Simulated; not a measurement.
# AlH₂F+ (doublet): one geometry, many settings

What do other methods and options give for AlH₂F+ (doublet) at this geometry, and how long do they take?

Method: the settings change from run to run; program: unnamed code, Gaussian basis.

44 further runs of the same task are left out: 16 for a known fault of the program, 11 that didn't finish, 17 set aside as unsound or not needed. Runs told in other sessions of the task aren't counted.

## Step 1: The system

The geometry is a PBE0/def2-TZVP stationary point (not a proven minimum) of the parent state, kept for this charge and spin.

4 atoms, charge 1, spin multiplicity 2.

Atoms are counted from 1 here; the program's logs count them from 0.

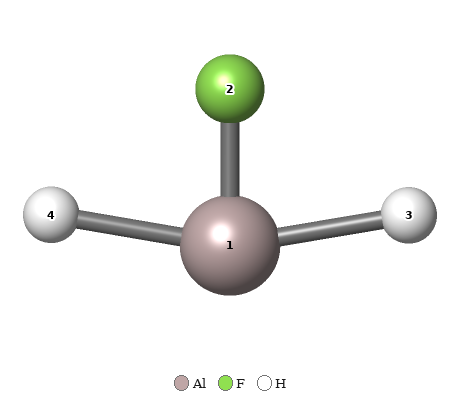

The structure; aluminium light grey, fluorine green, hydrogen white; atoms are numbered from 1 in the order of the file.

## Step 2: NEVPT2(1,5)/cc-pVDZ

File in.yaml:

```yaml
crystal:
  periodic: [false, false, false]
  atoms:
    - {symbol: Al, position_ang: [0.000000, 0.000000, 0.674065]}
    - {symbol: F, position_ang: [0.000000, 0.000000, -0.994493]}
    - {symbol: H, position_ang: [0.000000, -1.900804, 0.350451]}
    - {symbol: H, position_ang: [0.000000, 1.900804, 0.350450]}
basis:
  gaussian: {orbitals: cc-pVDZ}
total_charge: 1
magnetization: {spin_polarized: false, initial_magnetization: 1}
correlation: {method: sc_nevpt2, electrons: outside_noble_gas, active_space: {window: {electrons: 1, orbitals: 5}}}
```

The run is started by

```bash
$ dft run in.yaml --threads 1 --pin off --events-out ev --progress --plain --max-ram 2393MiB
```

Log:

```text
Functional definition: HF
  name "HF"
  cite "Fock, Z. Phys. 61, 126 (1930) doi:10.1007/BF01340294"
  parent pbe
  exchange = exact_x
  correlation = 0
393 factors; integrals over basis functions are off by at most 1.3e-3 eV
mean field evaluation 1: about -9300.1723 eV, gradient 6.8e1 eV
mean field evaluation 2: about -9300.2363 eV, gradient 6.7e1 eV
mean field evaluation 4: about -9308.0934 eV, gradient 1.5e1 eV
mean field evaluation 8: about -9308.5784 eV, gradient 4.0e-1 eV
mean field evaluation 16: about -9308.5802 eV, gradient 2.3e-3 eV
mean field evaluation 32: about -9308.9502 eV, gradient 7.7e-1 eV
mean field evaluation 64: about -9303.0985 eV, gradient 3.3e1 eV
mean field evaluation 96: about -9308.9718 eV, gradient 2.2e-1 eV
mean field evaluation 128: about -9308.0705 eV, gradient 1.5e1 eV
mean field -9308.97367210 eV, -342.0984726006 hartree, gradient 2.8e-6 eV, S^2 0.750000; 7 other end points of the search recorded, 0 dependent functions left out
reference -9308.58024692 eV, -342.0840144920 hartree; 12, 11 occupied and 30, 31 virtual orbitals, 393 factors
state -9308.97367210 eV, -342.0984726006 hartree
state -9308.97367210 eV, -342.0984726006 hartree; corrected -9315.71631370 eV, -342.3462601090 hartree
WARN: 4 active orbitals are nearly empty or full. The corrections depend on them more than the energy does, and are more stable in an active space without them
Total energy: -9315.71631370 eV, -342.3462601090 hartree
```

It took 2.4 s on 1 thread of Arm Neoverse V2, shared host.

From the report: 4 determinants; active occupations 1.00, 0.00, 0.00, 0.00, 0.00. The report marks this result as in doubt.

## Step 3: CCSD(T) on ROHF/def2-mTZVP

Changes to in.yaml since step 2:

```diff
@@ -8,5 +8,6 @@
 basis:
-  gaussian: {orbitals: cc-pVDZ}
+  gaussian: {orbitals: def2-mTZVP}
 total_charge: 1
 magnetization: {spin_polarized: false, initial_magnetization: 1}
-correlation: {method: sc_nevpt2, electrons: outside_noble_gas, active_space: {window: {electrons: 1, orbitals: 5}}}
+correlation: {method: ccsd_t, electrons: all, diis_vectors: 2}
+scf: {lower_state_search: full}
```

Same command.

Log, cut to the lines that bear on the results:

```text
Functional definition: HF
  name "HF"
  cite "Fock, Z. Phys. 61, 126 (1930) doi:10.1007/BF01340294"
  parent pbe
[...]
412 factors; integrals over basis functions are off by at most 1.1e-3 eV
[...]
mean field -9310.10771752 eV, -342.1401480013 hartree, gradient 7.2e-6 eV, S^2 0.750000; 14 other end points of the search recorded, 0 dependent functions left out
[...]
determinant -9310.10771752 eV, -342.1401480013 hartree, with singles and doubles -9320.13452377 eV, -342.5086263346 hartree
determinant -9309.69631775 eV, -342.1250293386 hartree, with singles and doubles -9320.24548833 eV, -342.5127042070 hartree
determinant -9307.91625514 eV, -342.0596132442 hartree, with singles and doubles -9318.65505267 eV, -342.4542567745 hartree
determinant -9307.79140367 eV, -342.0550250372 hartree, with singles and doubles -9316.48103926 eV, -342.3743632550 hartree
determinant -9310.10771752 eV, -342.1401480013 hartree, with singles and doubles -9320.23721498 eV, -342.5124001667 hartree
determinant -9309.69631775 eV, -342.1250293386 hartree, with singles and doubles -9320.25116297 eV, -342.5129127459 hartree
determinant -9309.43660594 eV, -342.1154851056 hartree, with singles and doubles -9320.27102117 eV, -342.5136425212 hartree
determinant -9309.43660594 eV, -342.1154851056 hartree, with singles and doubles -9320.27597084 eV, -342.5138244185 hartree
unrestricted determinant -9311.03376768 eV, -342.1741797170 hartree, S^2 1.2906
reference -9309.69631775 eV, -342.1250293386 hartree; 12, 11 occupied and 35, 36 virtual orbitals, 412 factors
second order -9.67979957 eV of doubles, -0.26354353 eV of singles
cycle   1  -9.89660947 eV  change   -4.3e-1 eV  update   1.1e-1
[...]
cycle  19  -10.55483321 eV  change   -4.4e-6 eV  update   7.0e-6
perturbative correction -0.29662360 eV, -0.0109007164 hartree
WARN: these amplitudes may be one of several solutions (largest doubles amplitude 0.20, level shift 2.52 eV)
Total energy: -9320.54777457 eV, -342.5238130211 hartree
```

Wall time 17 s (1 thread of Arm Neoverse V2, shared host).

From the report: correlation -10.8515 eV; T1 0.037; largest double amplitude 0.20. The report flags that the cluster equations may have other roots.

## Step 4: NEVPT2(7,6)/6-31G

Changes to in.yaml since step 3:

```diff
@@ -8,6 +8,7 @@
 basis:
-  gaussian: {orbitals: def2-mTZVP}
+  gaussian: {orbitals: 6-31G}
 total_charge: 1
 magnetization: {spin_polarized: false, initial_magnetization: 1}
-correlation: {method: ccsd_t, electrons: all, diis_vectors: 2}
+correlation: {method: sc_nevpt2, electrons: outside_noble_gas, active_space: {window: {electrons: 7, orbitals: 6}, states: [{multiplicity: 2, weights: [0.5, 1, 1, 0.5]}, {multiplicity: 4, weights: [1]}]}}
 scf: {lower_state_search: full}
+output: {forces: true}
```

Launched as before.

Log, cut to the lines that bear on the results:

```text
Functional definition: HF
  name "HF"
  cite "Fock, Z. Phys. 61, 126 (1930) doi:10.1007/BF01340294"
  parent pbe
[...]
525 factors; integrals over basis functions are off by at most 1.4e-7 eV
[...]
mean field -9307.05136223 eV, -342.0278290159 hartree, gradient 2.7e-6 eV, S^2 0.750000; 14 other end points of the search recorded, 0 dependent functions left out
reference -9306.69107522 eV, -342.0145887125 hartree; 12, 11 occupied and 14, 15 virtual orbitals, 525 factors
state -9308.68703595 eV, -342.0879389166 hartree
state -9307.57961826 eV, -342.0472420669 hartree
state -9304.88044694 eV, -341.9480493505 hartree
state -9304.03026766 eV, -341.9168058383 hartree
state -9308.68703595 eV, -342.0879389166 hartree; corrected -9312.41101560 eV, -342.2247926444 hartree
state -9307.57961826 eV, -342.0472420669 hartree; corrected -9311.21488765 eV, -342.1808357530 hartree
state -9304.88044694 eV, -341.9480493505 hartree; corrected -9308.54753075 eV, -342.0828121948 hartree
state -9304.03026766 eV, -341.9168058383 hartree; corrected -9307.98921306 eV, -342.0622943983 hartree
state -9306.51320042 eV, -342.0080519342 hartree
state -9306.51320042 eV, -342.0080519342 hartree; corrected -9310.04705574 eV, -342.1379187221 hartree
[...]
Total energy: -9310.00239712 eV, -342.1362775478 hartree
Atom 0 at     0.000000     0.000000     0.674065 Å, force     0.000000     0.000000     3.094121 eV/Å
Atom 1 at     0.000000     0.000000    -0.994493 Å, force     0.000000     0.000000    -3.927560 eV/Å
Atom 2 at     0.000000    -1.900804     0.350451 Å, force    -0.000000     0.094967     0.416719 eV/Å
Atom 3 at     0.000000     1.900804     0.350450 Å, force    -0.000000    -0.094967     0.416719 eV/Å
Dipole moment:     0.000000     0.000000     0.917368 e Å
```

Wall time 8.5 s (1 thread of Arm Neoverse V2, shared host).

From the report: 148 determinants; active occupations (of the averaged states) 1.93, 1.75, 1.45, 1.36, 0.49, 0.03.

## Step 5: The runs in one table

Where basis and cores are those of an earlier UCCSDT(Q)/cc-pVDZ run (-9316.9004 eV), and the records show the same count of frozen orbitals and kind of state, the miss against it is given; a blank cell means that this couldn't be shown. † marks a result that the program doubts.

```tsv
level	correlated	functions	energy (eV)	from UCCSDT(Q) (meV)	time
NEVPT2(1,5)/cc-pVDZ †	outside noble gas	42	-9315.7163	1184.1	2.4 s
CCSD(T) on ROHF/def2-mTZVP †	all	47	-9320.5478		17 s
NEVPT2(7,6)/6-31G (mean of several states)	outside noble gas	26	-9310.0024		8.5 s
```

## Step 6: Results

| quantity | value |
| --- | --- |
| runs | 3 |
| quickest | NEVPT2(1,5)/cc-pVDZ †, 2.4 s |
| slowest | CCSD(T) on ROHF/def2-mTZVP †, 17 s |

What this shows: Total energies in different bases, with other cores or another treatment of relativity can't be set against each other. CCSD(T) on ROHF/def2-mTZVP † took 7 times as long as NEVPT2(1,5)/cc-pVDZ †; the jobs differ in more than the method.
